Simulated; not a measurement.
## NaNiO2: parallel and opposed starts

Wanted: the moments of NaNiO2 and the energy of each order that was tried.

Method: PBE with U = 6 eV on Ni d; plane-wave spin-polarised DFT, collinear, PAW, self-consistent single point; PAW set soft_1.

The experiments to compare with:

For NaNiO2, monoclinic Jahn-Teller distorted layered structure (30 g polycrystalline, solid-state synthesis in O2), “Ordering and Spin Waves in NaNiO2 : A Stacked Quantum Ferromagnet” (2004, arxiv:cond-mat/0409727) gives, by neutron diffraction: moment (ordered moment per Ni, approximate) about 1 μB [only stated as consistent with modelling of very weak magnetic Bragg peaks; no refined …].

Report form: the programs' logs are mostly left out.

## Step 1: The structure

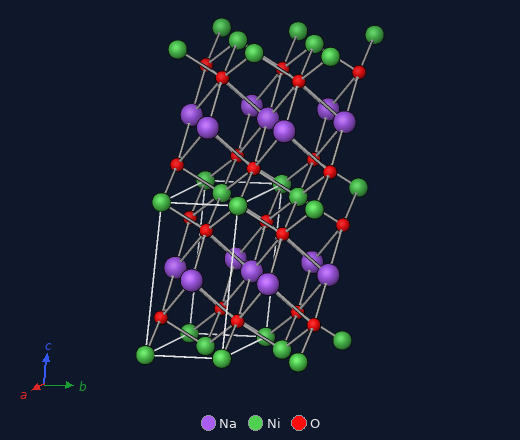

Start, viewed slightly off an axis; sodium purple, nickel green, oxygen red. 1×2×2 cells are drawn. This picture shows the conventional cell, with its axes. Some periodic images of atoms are drawn too.

## Step 2: Start 1: ferro +

The density is converged from the given moments; the state reached depends on that start.

All moments start parallel, the simplest order.

Contents of input.yaml:

```yaml
crystal:
  lattice:
    - [2.665, -1.43, 0.0]
    - [2.665, 1.43, 0.0]
    - [-1.9576592612, 0.0, 5.2359975379]
  atoms:
    - { symbol: Na, position: [0.5, 0.5, 0.5] }
    - { symbol: Ni, position: [0.0, 0.0, 0.0], spin: 2.0 }
    - { symbol: O, position: [0.278, 0.278, 0.795] }
    - { symbol: O, position: [0.722, 0.722, 0.205] }
magnetization:
  spin_polarized: true
kpoints:
  mp_grid: { grid: [10, 10, 4] }
hamiltonian:
  xc: pbe
  hubbard:
    sites: [{ species: Ni, l: d, u_eff: 6.0 }]
    projectors: ortho-atomic
  pseudopotentials: { kind: paw, paw: { folder: soft_1 } }
scf:
  occupations: { method: fermi_dirac, width: 0.05 }
checkpoint:
  write: ground.run
  compress: false
  write_wavefunctions: false
  write_every: 100000
```

On the command line:

```
$ dft run input.yaml --threads 4 --pin off --max-ram 8192MiB --backend cpu --events-out ev --progress --plain --runs-dir out
```

Wall time 8.8 s (4 threads of Arm Neoverse V2, shared host); peak memory 0.89 GiB; 33 s of CPU time.

Site moment by atom:

| atom | site moment (μB) |
| --- | --- |
| Na1 | 0.00 |
| Ni2 | 1.18 |
| O3 | -0.11 |
| O4 | -0.11 |

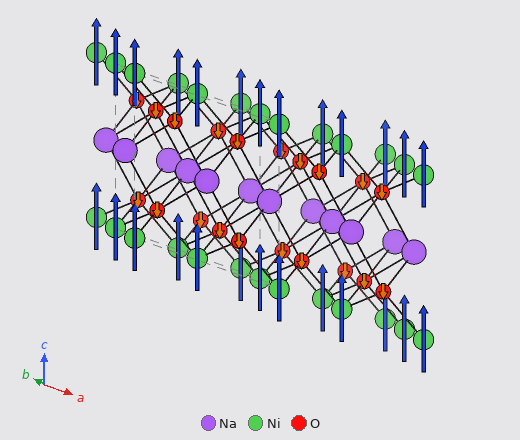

Site moment as arrows, the longest 1.18 μB. Up and down stand for the sign. Arrows give size and sign along the axis of quantisation, drawn up and down the page. Each arrow also spans its atom, so small moments look longer than they are. The two directions have two colours. 2×2×1 conventional cells are drawn. Some periodic images of atoms are drawn too.

The run ends ferromagnetic, with moments up to 1.18 μB.

## Step 3: Start 2: antiferro q=(1/2,1/2,0) +−

Wavevectors q are in fractions of the reciprocal vectors of the first cell as typed.

Now an order with opposed moments, at the same cutoff and smearing.

To compare like with like, the orbital state of the lowest run so far is carried over.

The cell is doubled to 8 atoms to hold this order.

Contents of input.yaml:

```yaml
crystal:
  lattice:
    - [5.33, -2.86, 0.0]
    - [5.33, 0.0, 0.0]
    - [-1.9576592612, 0.0, 5.2359975379]
  atoms:
    - { symbol: Na, position: [0.0, 0.5, 0.5] }
    - { symbol: Na, position: [0.5, 0.5, 0.5] }
    - { symbol: Ni, position: [0.0, 0.0, 0.0], spin: 2.0 }
    - { symbol: Ni, position: [0.5, 0.0, 0.0], spin: -2.0 }
    - { symbol: O, position: [0.0, 0.278, 0.795] }
    - { symbol: O, position: [0.5, 0.278, 0.795] }
    - { symbol: O, position: [0.0, 0.722, 0.205] }
    - { symbol: O, position: [0.5, 0.722, 0.205] }
magnetization:
  spin_polarized: true
kpoints:
  mp_grid: { grid: [5, 10, 4] }
hamiltonian:
  xc: pbe
  hubbard:
    occupation_matrices:
      a1_more:
        matrix:
          - [0.9976, -0.0011, 0.0, -0.0003, 0.0]
          - [-0.0011, 0.9925, 0.0, -0.0036, 0.0]
          - [0.0, 0.0, 0.8338, 0.0, 0.1073]
          - [-0.0003, -0.0036, 0.0, 0.9948, 0.0]
          - [0.0, 0.0, 0.1073, 0.0, 0.9276]
      a1_less:
        matrix:
          - [0.9953, 0.0322, 0.0, 0.0258, 0.0]
          - [0.0322, 0.5182, 0.0, -0.3825, 0.0]
          - [0.0, 0.0, 0.5704, 0.0, 0.3058]
          - [0.0258, -0.3825, 0.0, 0.6928, 0.0]
          - [0.0, 0.0, 0.3058, 0.0, 0.7786]
    sites:
      - { site: 2, l: d, u_eff: 6.0, starting_ns: [{ spin: up, occupation_matrix: a1_more }, { spin: down, occupation_matrix: a1_less }] }
      - { site: 3, l: d, u_eff: 6.0, starting_ns: [{ spin: up, occupation_matrix: a1_less }, { spin: down, occupation_matrix: a1_more }] }
    projectors: ortho-atomic
  pseudopotentials: { kind: paw, paw: { folder: soft_1 } }
scf:
  occupations: { method: fermi_dirac, width: 0.05 }
  lower_state_search: "off"
checkpoint:
  write: ground.run
  compress: false
  write_wavefunctions: false
  write_every: 100000
```

Wall time 6.7 s (4 threads); peak memory 0.64 GiB.

Site moment by atom:

| atom | site moment (μB) |
| --- | --- |
| Na1 | 0.00 |
| Na2 | 0.00 |
| Ni3 | 1.18 |
| Ni4 | -1.18 |
| O5 | 0.20 |
| O6 | -0.20 |
| O7 | 0.20 |
| O8 | -0.20 |

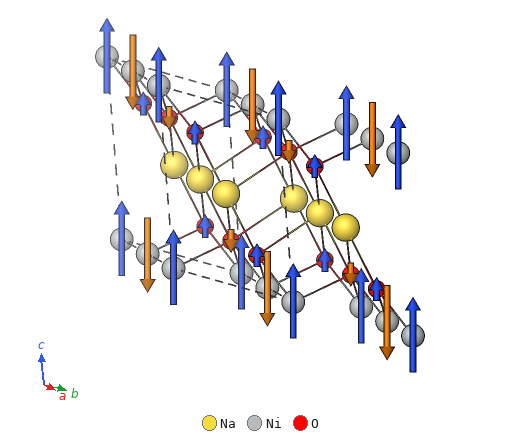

Site moment as arrows, the longest 1.18 μB. Up and down stand for the sign. Arrows give size and sign along the axis of quantisation, drawn up and down the page. Each arrow also spans its atom, so small moments look longer than they are. The two directions have two colours. Bonds to atoms that aren't drawn are left out. 1×2×1 cells are drawn. Some periodic images of atoms are drawn too.

The run ends antiferromagnetic, with moments up to 1.18 μB, 0.195 meV an atom above the first run in free energy.

## Step 4: Order 3, typed as antiferro q=(0,0,1/2) +−

The shells start from the occupation matrices of the lowest run so far, in the hope that the orders share one orbital state.

This order needs a doubled cell of 8 atoms.

This run holds the same structure in another cell (a 6.049 → 3.024 Å, b 5.330 → 3.024 Å, c 5.590 → 11.180 Å, α 110.5 → 108.0°, γ 28.2 → 56.4°).

input.yaml, the sections that differ from step 3:

```yaml
crystal:
  lattice:
    - [2.665, -1.43, 0.0]
    - [2.665, 1.43, 0.0]
    - [-3.9153185224, 0.0, 10.4719950758]
  atoms:
    - { symbol: Na, position: [0.5, 0.5, 0.25] }
    - { symbol: Na, position: [0.5, 0.5, 0.75] }
    - { symbol: Ni, position: [0.0, 0.0, 0.0], spin: 2.0 }
    - { symbol: Ni, position: [0.0, 0.0, 0.5], spin: -2.0 }
    - { symbol: O, position: [0.278, 0.278, 0.3975] }
    - { symbol: O, position: [0.278, 0.278, 0.8975] }
    - { symbol: O, position: [0.722, 0.722, 0.1025] }
    - { symbol: O, position: [0.722, 0.722, 0.6025] }
kpoints:
  mp_grid: { grid: [10, 10, 2] }
# magnetization, hamiltonian, scf, checkpoint: as in step 3
```

The job ended after 12 s (4 threads; peak memory 0.67 GiB; 45 s of CPU time).

Site moment by atom:

| atom | site moment (μB) |
| --- | --- |
| Na1 | 0.00 |
| Na2 | 0.00 |
| Ni3 | 1.17 |
| Ni4 | -1.17 |
| O5 | 0.10 |
| O6 | -0.10 |
| O7 | -0.10 |
| O8 | 0.10 |

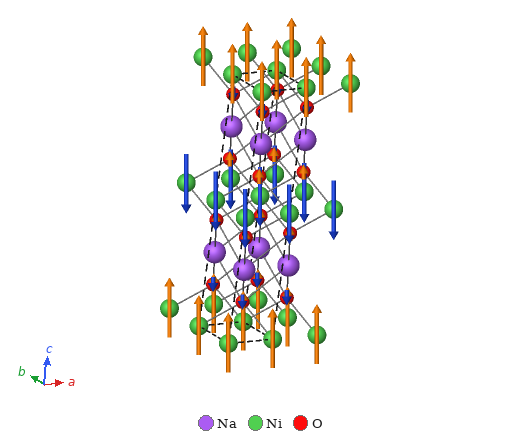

Site moment as arrows, the longest 1.17 μB. Up and down stand for the sign. Arrows give size and sign along the axis of quantisation, drawn up and down the page. Each arrow also spans its atom, so small moments look longer than they are. The two directions have two colours. Bonds to atoms that aren't drawn are left out. 2×2×1 cells are drawn. Some periodic images of atoms are drawn too.

The run ends antiferromagnetic, with moments up to 1.17 μB, 0.748 meV an atom above the first run in free energy.

## Step 5: Order 4, typed as antiferro q=(0,1/2,0) +−

To compare like with like, the orbital state of the lowest run so far is carried over.

This order needs a doubled cell of 8 atoms.

This run holds the same structure in another cell (b 3.024 → 6.049 Å, c 11.180 → 5.590 Å).

input.yaml, the sections that differ from step 4:

```yaml
crystal:
  lattice:
    - [2.665, -1.43, 0.0]
    - [5.33, 2.86, 0.0]
    - [-1.9576592612, 0.0, 5.2359975379]
  atoms:
    - { symbol: Na, position: [0.5, 0.25, 0.5] }
    - { symbol: Na, position: [0.5, 0.75, 0.5] }
    - { symbol: Ni, position: [0.0, 0.0, 0.0], spin: 2.0 }
    - { symbol: Ni, position: [0.0, 0.5, 0.0], spin: -2.0 }
    - { symbol: O, position: [0.278, 0.139, 0.795] }
    - { symbol: O, position: [0.278, 0.639, 0.795] }
    - { symbol: O, position: [0.722, 0.361, 0.205] }
    - { symbol: O, position: [0.722, 0.861, 0.205] }
kpoints:
  mp_grid: { grid: [10, 5, 4] }
# magnetization, hamiltonian, scf, checkpoint: as in step 4
```

Run time: 17 s. Hardware: 4 threads; peak memory 0.86 GiB; 68 s of CPU time.

The program warns that the typed orbital occupations were not kept in this run.

The run ends antiferromagnetic, with moments up to 1.14 μB, 3.19 meV an atom above the first run in free energy.

## Step 6: Energies of the orders

Lowest of the starts tried; no proof of the ground state. Ranking, by row:

| typed order | final state | order kept | energy over the lowest (meV an atom) | energy (meV a magnetic atom) | largest moment (μB) | net moment (μB a cell) | atoms |
| --- | --- | --- | --- | --- | --- | --- | --- |
| ferro + | ferromagnetic | yes | 0 | 0 | 1.181 | 1 | 4 |
| antiferro q=(1/2,1/2,0) +- | antiferromagnetic | yes | 0.195 | 0.78 | 1.175 | 0 | 8 |
| antiferro q=(0,0,1/2) +- | antiferromagnetic | yes | 0.748 | 2.993 | 1.174 | 0 | 8 |
| antiferro q=(0,1/2,0) +- | antiferromagnetic | yes | 3.193 | 12.77 | 1.142 | 0 | 8 |

## Step 7: Against a Heisenberg model

Couplings from a run on the lowest state (constrained moments), the nearest shells, then any above a tenth of the largest J:

| pair | distance (Å) | mean J (meV) | range within the shell (meV) |
| --- | --- | --- | --- |
| Ni–Ni | 2.86 | 2.52 | 0 |
| Ni–Ni | 3.02 | 0.274 | 0 |
| Ni–Ni | 5.05 | 0.0843 | 0 |
| Ni–Ni | 5.33 | 0.0184 | 0 |
| Ni–Ni | 5.47 | 0.0403 | 0 |
| Ni–Ni | 5.59 | -0.0062 | 0 |
| Ni–Ni | 5.72 | 0.529 | 0 |
| Ni–Ni | 6.05 | 1.18 | 0 |

With E = −Σ J e·e over ordered pairs, summed pair by pair out to 11.54 Å, the orders cost (meV a magnetic atom):

| typed order | self-consistent | from the couplings |
| --- | --- | --- |
| ferro + | 0.0 | 0.0 |
| antiferro q=(1/2,1/2,0) +- | 0.8 | 4.3 |
| antiferro q=(0,0,1/2) +- | 3.0 | 3.2 |
| antiferro q=(0,1/2,0) +- | 12.8 | 14.6 |

## Step 8: What came out

```
lowest state found                : ferromagnetic (typed ferro +)
largest site moment in that state : 1.18 μB
net moment a cell in that state   : 1 μB
next state                        : antiferromagnetic, 0.780 meV a magnetic atom higher
```

In words: Of the runs that finished, the ferromagnetic state from the start «ferro +» lies lowest, with moments up to 1.18 μB, 0.78 meV a magnetic atom below the next, an antiferromagnetic state. The two lowest states lie so close that the mesh, the functional or spin–orbit coupling could swap them. The moments on Ni change by no more than 4 % between the orders, so they keep their size. Some runs did not keep the orbital occupations they were started from; how far that moves their energies was not tested. The couplings rank the orders otherwise than the self-consistent runs; why was not tested. The smearing matters: by the energies extrapolated to zero width, «antiferro q=(1/2,1/2,0) +−» would come first. These are free energies at a smearing of 0.05 eV; extrapolated to zero width the step to the next state is -0.414 meV a magnetic atom.

Caveats: Only free energies at a smearing of 0.05 eV are compared; with states at the Fermi level the differences shift at zero width. Only 4 distinct collinear end states were compared; further patterns, canted and longer-period orders are not in the ranking. Computed site moments are spin alone, inside a sphere; measured ones hold the orbital part as well. The cell is a database entry; whether it is the phase that this substance takes at low temperature was not checked, so the results belong to this structure alone. This state has no gap, for one spin at least. Whether the real crystal is a metal was not checked: correlation or a distortion that this level or cell lacks can open a gap in such compounds, and a U can create order in a metal.

Comparison with the measured values:

| quantity | measured | PBE with U = 6 eV on Ni d |
| --- | --- | --- |
| moment (Ni) (μB) | 1 | 1.18 (+18.1 %) |

Measured values from arxiv:cond-mat/0409727 (2004).

Verdict: The moment is off by +18.1 %. No cell relaxation is part of this session.

[Logs and program files are shortened in this print: banners, set-up blocks, solver, clock and traceback lines can be left out without a mark of their own.]

[Logs are printed without paths, hosts, clocks, repeated set-up lines and the standing remarks that a program may print on its own settings, such as how far it seeks lower states.]

[Hosts, paths, dates, database ids (printed as entryN), source tags and the programs' standing remarks are cut or masked in the printed files.]

[Where a cell is said to come from a database of computed structures, the database is the Materials Project.]
